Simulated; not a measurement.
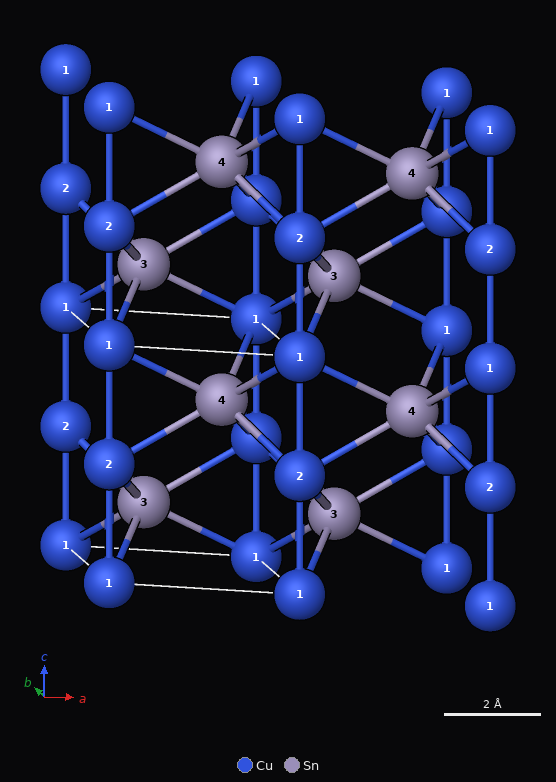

*The input geometry (ball-and-stick view of the cell of the calculation, repeated 2 × 1 × 2, seen slightly off an axis; atoms are numbered from 1 in the order of the input). An atom can appear more than once, as a periodic image.*

# CuSn: geometry relaxation (part 1 of 2)

System: CuSn (P6₃/mmc, 4 atoms in the cell).
Method: DFT LDA, scalar-relativistic, plane waves, PAW, no spin polarisation.

The structure derives from an entry of the Crystallography Open Database. Figures and captions count atoms from 1; the log counts them from 0 in places.

**The input**
```yaml
crystal:
  lattice:
    - [4.1900015407, 0.0, 0.0]
    - [-2.0950007704, 3.6286477762, 0.0]
    - [0.0, 0.0, 5.086]
  atoms:
    - { symbol: Cu, position: [0.0, 0.0, 0.0] }
    - { symbol: Cu, position: [0.0, 0.0, 0.5] }
    - { symbol: Sn, position: [0.3333333333, 0.6666666667, 0.25] }
    - { symbol: Sn, position: [0.6666666667, 0.3333333333, 0.75] }
basis:
  ecutwfc: 420
kpoints:
  mp_grid: { grid: [12, 12, 8] }
hamiltonian:
  xc: lda
scf:
  occupations: { method: gaussian, width: 0.1 }
output:
  forces: true
  stress: true
  eigenvalues: true
  write_density: true
  write_potential: true
  elf: true
  volumetric_format: npy
relax:
  adjacent_minimum: "off"
  f_tol: 0.005
  max_steps: 80
  cell: { stress_tol: 0.05 }
```

Run on 4 threads of Oxide Virtual Turin-like (Zen 5), 32 GiB of memory available, shared host.

Launched with:
```bash
dft run input.yaml --threads 4 --pin off --max-ram 12288MiB --backend cpu --events-out ev --progress --plain --runs-dir out
```

**Output**
```
Engine: dft, x86_64-unknown-linux-gnu
Pseudopotentials: kind: paw
Pseudopotential: Cu, paw, valence charge 19, recommended cutoff 420 eV (normal), Cu.paw
Pseudopotential: Sn, paw, valence charge 14, recommended cutoff 420 eV (normal), Sn.paw
Functional definition: SPW92
  exchange = slater_x
  correlation = pw_c
Crystal: 4 atoms, lattice volume = 77.328 Å³
Basis set: ecut = 420 eV, 1487 PW (Γ)
Bands: 40, of which v1, the nominal top of the filled ones, is band 33 counted from 1 (32 counted from 0)
Symmetry: 24 space group operations
Space group: P63/mmc (ITA 194), of the structure as read, at distance tolerance 4.3e-5 Å
k-points: 95 of 1152
Non-local potential: Cu, projectors of the file, l = 0: 3, l = 1: 2, l = 2: 3, l = 3: 1
Non-local potential: Sn, projectors of the file, l = 0: 2, l = 1: 2, l = 2: 2, l = 3: 2
PAW form: soft (Blöchl's): semilocal exchange-correlation on the pseudo side does not see the compensation charge
PAW frozen core: Cu, regenerated for the run's functional, and the local potential with it (the file was generated under x = pbe(κ = 0.804, μ = 0.2195149727645171), c = pbe(β = 0.06672455060314922))
PAW frozen core: Sn, regenerated for the run's functional, and the local potential with it (the file was generated under x = pbe(κ = 0.804, μ = 0.2195149727645171), c = pbe(β = 0.06672455060314922))
PAW one-centre angular grid: Cu, 590 points (default); XC on 64 Gauss nodes
PAW one-centre angular grid: Sn, 590 points (default); XC on 64 Gauss nodes
Initial density: superposition of atomic densities (neutral atoms: chi_scale 0, normalization atom), corrected by the library's trained network
Initial wavefunctions: pseudopotential atomic-orbital guess
Functional: x = slater, c = lda
SCF iter   1: F=—  HF=-24870.582808 eV  |F-HF|=—  |Δ(HF+E_count)|=         —  Δρ=1.22e-2  dr2=5.03e-2  ethr=1.77e-3  ⟨swp⟩=6.7  Hψ=15215  notcnv=0  defer=31
preconditioner: auto → LDOS  [metal: Δε(μ)=0.020 eV  Ē_g=15.145 eV  σ=0.100 eV  W_gap=0.11  n_scr=22 (ndim 8)  ℏωp=29.9 eV  f_vac=0.014  D(μ)=1.69/eV (n_scr^D=8)  β→1.0]
SCF iter   2: F=—  HF=-24870.626072 eV  |F-HF|=—  |Δ(HF+E_count)|=   4.33e-2  Δρ=2.25e-2  dr2=2.18e-1  ethr=7.62e-5  ⟨swp⟩=2.0  Hψ=8158  notcnv=0  defer=202
SCF iter   3: F=—  HF=-24870.571241 eV  |F-HF|=—  |Δ(HF+E_count)|=   5.48e-2  Δρ=5.35e-3  dr2=1.37e-2  ethr=7.62e-5  ⟨swp⟩=2.0  Hψ=7197  notcnv=0  defer=202
SCF iter   4: F=—  HF=-24870.568607 eV  |F-HF|=—  |Δ(HF+E_count)|=   2.63e-3  Δρ=1.28e-3  dr2=7.39e-4  ethr=2.07e-5  ⟨swp⟩=2.4  Hψ=6061  notcnv=0  defer=62
SCF iter   5: F=—  HF=-24870.568470 eV  |F-HF|=—  |Δ(HF+E_count)|=   1.37e-4  Δρ=2.77e-4  dr2=4.28e-5  ethr=1.12e-6  ⟨swp⟩=2.0  Hψ=4542  notcnv=0  defer=62
SCF iter   6: F=—  HF=-24870.568463 eV  |F-HF|=—  |Δ(HF+E_count)|=   7.09e-6  Δρ=1.58e-5  dr2=1.51e-7  ethr=6.49e-8  ⟨swp⟩=2.0  Hψ=4721  notcnv=0  defer=62
SCF iter   7: F=-24870.568463 eV  HF=-24870.568463 eV  |F-HF|=1.54e-8  |Δ(HF+E_count)|=   4.26e-9  Δρ=5.71e-6  dr2=1.53e-8  ethr=1.52e-10  ⟨swp⟩=13.0  Hψ=27258  notcnv=0
SCF 1 converged in 7 iterations: F = -24870.568463 eV  dr2 = 1.53e-8
  greatest PAW one-centre occupation: 1.000 electrons in one spin orbital (limit 2), on the Cu atom at site 1 (counted from 0), in its partial waves of l = 0
relax step   1: F+E_penalty+E_count = -24870.56846284 eV  Δ(F+E_penalty+E_count) = +0.000e0 eV  max|allowed force component| = 1.850e-17 eV/Å  Δτ_max = 0.0000 Å  P = -7.153 GPa  Ω = 77.328 Å³  (7 SCF iters, dr2 threshold 1.00e-7 eV, accepted)
Crystal: 4 atoms, lattice volume = 68.865 Å³
Basis set: ecut = 420 eV, 1373 PW (Γ)
Initial density: handed on by an earlier stage of this run
Initial wavefunctions: those handed on with the density
iter 1 solved again at ethr=8.67e-4 eV; its pass at ethr=3.10e-3 eV (dr2=5.72e-1 eV) is discarded
SCF iter   1: F=—  HF=-24870.809247 eV  |F-HF|=—  |Δ(HF+E_count)|=         —  Δρ=3.45e-2  dr2=5.76e-1  ethr=8.67e-4  ⟨swp⟩=1.3  Hψ=18646  notcnv=0
preconditioner: auto → Kerker (q_TF=auto, 2.709 Å⁻¹)  [metal: Δε(μ)=0.036 eV  Ē_g=15.754 eV  σ=0.100 eV  W_gap=0.20  n_scr=22 (ndim 8)  ℏωp=31.6 eV  f_vac=0.001  D(μ)=1.18/eV (n_scr^D=2)]
SCF iter   2: F=—  HF=-24870.726685 eV  |F-HF|=—  |Δ(HF+E_count)|=   8.26e-2  Δρ=6.44e-3  dr2=3.10e-2  ethr=8.67e-4  ⟨swp⟩=2.0  Hψ=5565  notcnv=0
SCF iter   3: F=—  HF=-24870.714286 eV  |F-HF|=—  |Δ(HF+E_count)|=   1.24e-2  Δρ=4.94e-3  dr2=1.80e-2  ethr=4.70e-5  ⟨swp⟩=2.0  Hψ=5966  notcnv=0  defer=3
SCF iter   4: F=—  HF=-24870.711649 eV  |F-HF|=—  |Δ(HF+E_count)|=   2.64e-3  Δρ=1.03e-3  dr2=6.29e-4  ethr=2.73e-5  ⟨swp⟩=2.0  Hψ=4540  notcnv=0  defer=3
SCF iter   5: F=—  HF=-24870.712180 eV  |F-HF|=—  |Δ(HF+E_count)|=   5.31e-4  Δρ=2.00e-4  dr2=1.45e-5  ethr=9.53e-7  ⟨swp⟩=2.0  Hψ=6735  notcnv=0  defer=3
SCF iter   6: F=—  HF=-24870.712190 eV  |F-HF|=—  |Δ(HF+E_count)|=   9.23e-6  Δρ=7.74e-5  dr2=3.68e-6  ethr=2.20e-8  ⟨swp⟩=2.0  Hψ=6576  notcnv=0  defer=3
SCF iter   7: F=-24870.712189 eV  HF=-24870.712189 eV  |F-HF|=5.85e-8  |Δ(HF+E_count)|=   2.72e-7  Δρ=1.20e-5  dr2=1.01e-7  ethr=6.06e-10  ⟨swp⟩=11.2  Hψ=28119  notcnv=0
SCF 2 converged in 7 iterations: F = -24870.712189 eV  dr2 = 1.01e-7
relax step   2: F+E_penalty+E_count = -24870.71218933 eV  Δ(F+E_penalty+E_count) = -1.437e-1 eV  max|allowed force component| = 2.429e-17 eV/Å  Δτ_max = 0.0000 Å  P = +2.821 GPa  Ω = 68.865 Å³  energy of the carried Pulay correction = +3.270e-3 eV  (7 SCF iters, dr2 threshold 4.00e-7 eV, accepted)
Crystal: 4 atoms, lattice volume = 71.117 Å³
Basis set: ecut = 420 eV, 1385 PW (Γ)
iter 1 solved again at ethr=7.56e-5 eV; its pass at ethr=3.10e-3 eV (dr2=4.99e-2 eV) is discarded
SCF iter   1: F=—  HF=-24870.740597 eV  |F-HF|=—  |Δ(HF+E_count)|=         —  Δρ=9.81e-3  dr2=5.02e-2  ethr=7.56e-5  ⟨swp⟩=1.3  Hψ=17645  notcnv=0
preconditioner: auto → Kerker (q_TF=auto, 2.695 Å⁻¹)  [metal: Δε(μ)=0.032 eV  Ē_g=15.735 eV  σ=0.100 eV  W_gap=0.18  n_scr=22 (ndim 8)  ℏωp=31.1 eV  f_vac=0.009  D(μ)=1.46/eV (n_scr^D=8)]
SCF iter   2: F=—  HF=-24870.733086 eV  |F-HF|=—  |Δ(HF+E_count)|=   7.51e-3  Δρ=1.64e-3  dr2=2.26e-3  ethr=7.56e-5  ⟨swp⟩=2.0  Hψ=5178  notcnv=0
SCF iter   3: F=—  HF=-24870.731904 eV  |F-HF|=—  |Δ(HF+E_count)|=   1.18e-3  Δρ=1.47e-3  dr2=1.83e-3  ethr=3.42e-6  ⟨swp⟩=2.0  Hψ=4925  notcnv=0
SCF iter   4: F=—  HF=-24870.731630 eV  |F-HF|=—  |Δ(HF+E_count)|=   2.74e-4  Δρ=3.69e-4  dr2=6.93e-5  ethr=2.77e-6  ⟨swp⟩=2.0  Hψ=4731  notcnv=0
SCF iter   5: F=—  HF=-24870.731697 eV  |F-HF|=—  |Δ(HF+E_count)|=   6.71e-5  Δρ=6.90e-5  dr2=4.46e-6  ethr=1.05e-7  ⟨swp⟩=2.0  Hψ=6921  notcnv=0
SCF iter   6: F=-24870.731698 eV  HF=-24870.731698 eV  |F-HF|=1.19e-7  |Δ(HF+E_count)|=   2.29e-7  Δρ=1.52e-5  dr2=2.19e-7  ethr=6.06e-10  ⟨swp⟩=7.5  Hψ=25919  notcnv=0
SCF 3 converged in 6 iterations: F = -24870.731698 eV  dr2 = 2.19e-7
relax step   3: F+E_penalty+E_count = -24870.73169757 eV  Δ(F+E_penalty+E_count) = -1.951e-2 eV  max|allowed force component| = 8.095e-18 eV/Å  Δτ_max = 0.0000 Å  P = -0.561 GPa  Ω = 71.117 Å³  energy of the carried Pulay correction = +2.364e-3 eV  (6 SCF iters, dr2 threshold 4.00e-7 eV, accepted)
Crystal: 4 atoms, lattice volume = 70.779 Å³
iter 1 solved again at ethr=1.42e-6 eV; its pass at ethr=3.10e-3 eV (dr2=9.37e-4 eV) is discarded
SCF iter   1: F=—  HF=-24870.732936 eV  |F-HF|=—  |Δ(HF+E_count)|=         —  Δρ=1.35e-3  dr2=8.57e-4  ethr=1.42e-6  ⟨swp⟩=2.1  Hψ=16951  notcnv=0
preconditioner: auto → Kerker (q_TF=auto, 2.697 Å⁻¹)  [metal: Δε(μ)=0.012 eV  Ē_g=15.714 eV  σ=0.100 eV  W_gap=0.07  n_scr=22 (ndim 8)  ℏωp=31.2 eV  f_vac=0.007  D(μ)=1.38/eV (n_scr^D=8)]
SCF iter   2: F=—  HF=-24870.732802 eV  |F-HF|=—  |Δ(HF+E_count)|=   1.35e-4  Δρ=2.29e-4  dr2=3.14e-5  ethr=1.30e-6  ⟨swp⟩=2.0  Hψ=4775  notcnv=0
SCF iter   3: F=—  HF=-24870.732771 eV  |F-HF|=—  |Δ(HF+E_count)|=   3.03e-5  Δρ=1.98e-4  dr2=2.46e-5  ethr=4.76e-8  ⟨swp⟩=2.0  Hψ=6766  notcnv=0
SCF iter   4: F=—  HF=-24870.732767 eV  |F-HF|=—  |Δ(HF+E_count)|=   4.05e-6  Δρ=5.19e-5  dr2=1.06e-6  ethr=3.73e-8  ⟨swp⟩=2.0  Hψ=4794  notcnv=0
iter 5 did not close the SCF: its close was put off for the readings that it lacked (scf_convergence_deferred on its scf_iter line)
SCF iter   5: F=-24870.732768 eV  HF=-24870.732768 eV  |F-HF|=4.73e-8  |Δ(HF+E_count)|=   8.32e-7  Δρ=9.47e-6  dr2=1.01e-7  ethr=1.60e-9  ⟨swp⟩=2.0  Hψ=6923  notcnv=0
SCF iter   6: F=-24870.732768 eV  HF=-24870.732768 eV  |F-HF|=1.65e-8  |Δ(HF+E_count)|=   1.20e-8  Δρ=3.89e-6  dr2=1.44e-8  ethr=1.53e-10  ⟨swp⟩=6.0  Hψ=22245  notcnv=0
SCF 4 converged in 6 iterations: F = -24870.732768 eV  dr2 = 1.44e-8
relax step   4: F+E_penalty+E_count = -24870.73276798 eV  Δ(F+E_penalty+E_count) = -1.070e-3 eV  max|allowed force component| = 1.392e-17 eV/Å  Δτ_max = 0.0000 Å  P = -0.076 GPa  Ω = 70.779 Å³  energy of the carried Pulay correction = +2.498e-3 eV  (6 SCF iters, dr2 threshold 4.00e-7 eV, accepted)
Crystal: 4 atoms, lattice volume = 70.727 Å³
iter 1 solved again at ethr=3.49e-8 eV; its pass at ethr=3.10e-3 eV (dr2=2.31e-5 eV) is discarded
SCF iter   1: F=—  HF=-24870.732807 eV  |F-HF|=—  |Δ(HF+E_count)|=         —  Δρ=2.09e-4  dr2=2.10e-5  ethr=3.49e-8  ⟨swp⟩=2.1  Hψ=16196  notcnv=0
preconditioner: auto → Kerker (q_TF=auto, 2.697 Å⁻¹)  [metal: Δε(μ)=0.014 eV  Ē_g=15.723 eV  σ=0.100 eV  W_gap=0.08  n_scr=22 (ndim 8)  ℏωp=31.2 eV  f_vac=0.007  D(μ)=1.38/eV (n_scr^D=8)]
SCF iter   2: F=—  HF=-24870.732804 eV  |F-HF|=—  |Δ(HF+E_count)|=   3.26e-6  Δρ=3.64e-5  dr2=8.57e-7  ethr=3.18e-8  ⟨swp⟩=2.0  Hψ=4738  notcnv=0
SCF iter   3: F=—  HF=-24870.732803 eV  |F-HF|=—  |Δ(HF+E_count)|=   5.11e-7  Δρ=3.11e-5  dr2=6.30e-7  ethr=1.30e-9  ⟨swp⟩=2.0  Hψ=4982  notcnv=0
SCF iter   4: F=—  HF=-24870.732803 eV  |F-HF|=—  |Δ(HF+E_count)|=   9.43e-8  Δρ=7.77e-6  dr2=1.95e-8  ethr=9.54e-10  ⟨swp⟩=2.0  Hψ=4783  notcnv=0
iter 5 did not close the SCF: its close was put off for the readings that it lacked (scf_convergence_deferred on its scf_iter line)
SCF iter   5: F=-24870.732803 eV  HF=-24870.732803 eV  |F-HF|=3.17e-10  |Δ(HF+E_count)|=   2.66e-8  Δρ=1.44e-6  dr2=1.80e-9  ethr=2.95e-11  ⟨swp⟩=2.0  Hψ=6911  notcnv=0
SCF iter   6: F=-24870.732803 eV  HF=-24870.732803 eV  |F-HF|=2.66e-10  |Δ(HF+E_count)|=  1.82e-11  Δρ=5.29e-7  dr2=3.02e-10  ethr=2.73e-12  ⟨swp⟩=4.7  Hψ=19290  notcnv=0
SCF 5 converged in 6 iterations: F = -24870.732803 eV  dr2 = 3.02e-10
relax step   5: F+E_penalty+E_count = -24870.73280326 eV  Δ(F+E_penalty+E_count) = -3.528e-5 eV  max|allowed force component| = 1.821e-17 eV/Å  Δτ_max = 0.0000 Å  P = -0.001 GPa  Ω = 70.727 Å³  energy of the carried Pulay correction = +2.519e-3 eV  (6 SCF iters, dr2 threshold 2.70e-8 eV, accepted)
Initial wavefunctions: pseudopotential atomic-orbital guess (no wavefunctions were taken with the density)
iter 1 solved again at ethr=8.15e-8 eV; its pass at ethr=3.10e-3 eV (dr2=5.38e-5 eV) is discarded
SCF iter   1: F=—  HF=-24870.730089 eV  |F-HF|=—  |Δ(HF+E_count)|=         —  Δρ=1.48e-4  dr2=1.92e-6  ethr=8.15e-8  ⟨swp⟩=3.6  Hψ=24955  notcnv=0
preconditioner: auto → Kerker (q_TF=auto, 2.697 Å⁻¹)  [metal: Δε(μ)=0.014 eV  Ē_g=15.724 eV  σ=0.100 eV  W_gap=0.08  n_scr=22 (ndim 8)  ℏωp=31.2 eV  f_vac=0.007  D(μ)=1.38/eV (n_scr^D=8)]
SCF iter   2: F=—  HF=-24870.730093 eV  |F-HF|=—  |Δ(HF+E_count)|=   3.45e-6  Δρ=7.52e-5  dr2=1.18e-6  ethr=2.91e-9  ⟨swp⟩=2.0  Hψ=6721  notcnv=0
SCF iter   3: F=—  HF=-24870.730093 eV  |F-HF|=—  |Δ(HF+E_count)|=   1.11e-7  Δρ=3.29e-5  dr2=1.71e-7  ethr=1.79e-9  ⟨swp⟩=1.0  Hψ=3804  notcnv=0
SCF iter   4: F=—  HF=-24870.730093 eV  |F-HF|=—  |Δ(HF+E_count)|=   5.43e-9  Δρ=9.05e-6  dr2=2.37e-8  ethr=2.60e-10  ⟨swp⟩=2.0  Hψ=4930  notcnv=0
SCF iter   5: F=—  HF=-24870.730093 eV  |F-HF|=—  |Δ(HF+E_count)|=   3.74e-9  Δρ=1.68e-6  dr2=8.94e-10  ethr=3.60e-11  ⟨swp⟩=3.0  Hψ=6539  notcnv=0
SCF iter   6: F=—  HF=-24870.730093 eV  |F-HF|=—  |Δ(HF+E_count)|=  3.27e-11  Δρ=4.71e-7  dr2=6.79e-11  ethr=1.35e-12  ⟨swp⟩=2.0  Hψ=6780  notcnv=0
SCF iter   7: F=-24870.730093 eV  HF=-24870.730093 eV  |F-HF|=1.46e-11  |Δ(HF+E_count)|=  1.46e-11  Δρ=1.27e-7  dr2=2.01e-11  ethr=1.00e-12  ⟨swp⟩=5.8  Hψ=15720  notcnv=0
SCF 6 converged in 7 iterations: F = -24870.730093 eV  dr2 = 2.01e-11
relax step   6: F+E_penalty+E_count = -24870.73009305 eV  Δ(F+E_penalty+E_count) = +2.710e-3 eV  max|allowed force component| = 1.879e-17 eV/Å  Δτ_max = 0.0000 Å  P = +0.007 GPa  Ω = 70.727 Å³  stress off target by 7.86e-3 GPa  SCF on the basis re-selected at this cell (its energy is not comparable with the rows above)  (7 SCF iters)
```

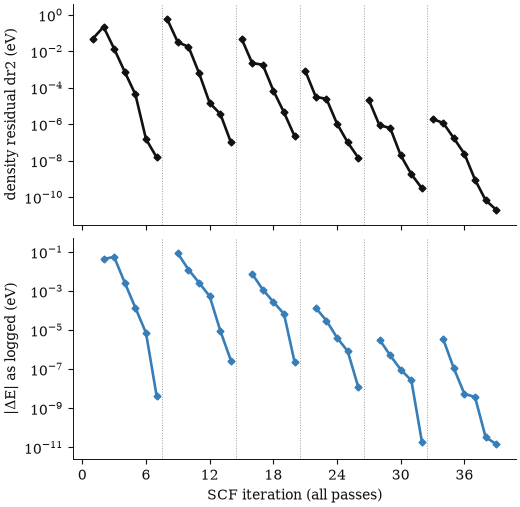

*Convergence of the self-consistent field: density residual dr2 and size of the energy change against the SCF iteration. The dotted lines part the SCF passes of the relaxation: geometry steps, rejected trials and re-solves on a re-selected basis.*

The 6 passes take 6 to 7 iterations each, 39 in all.
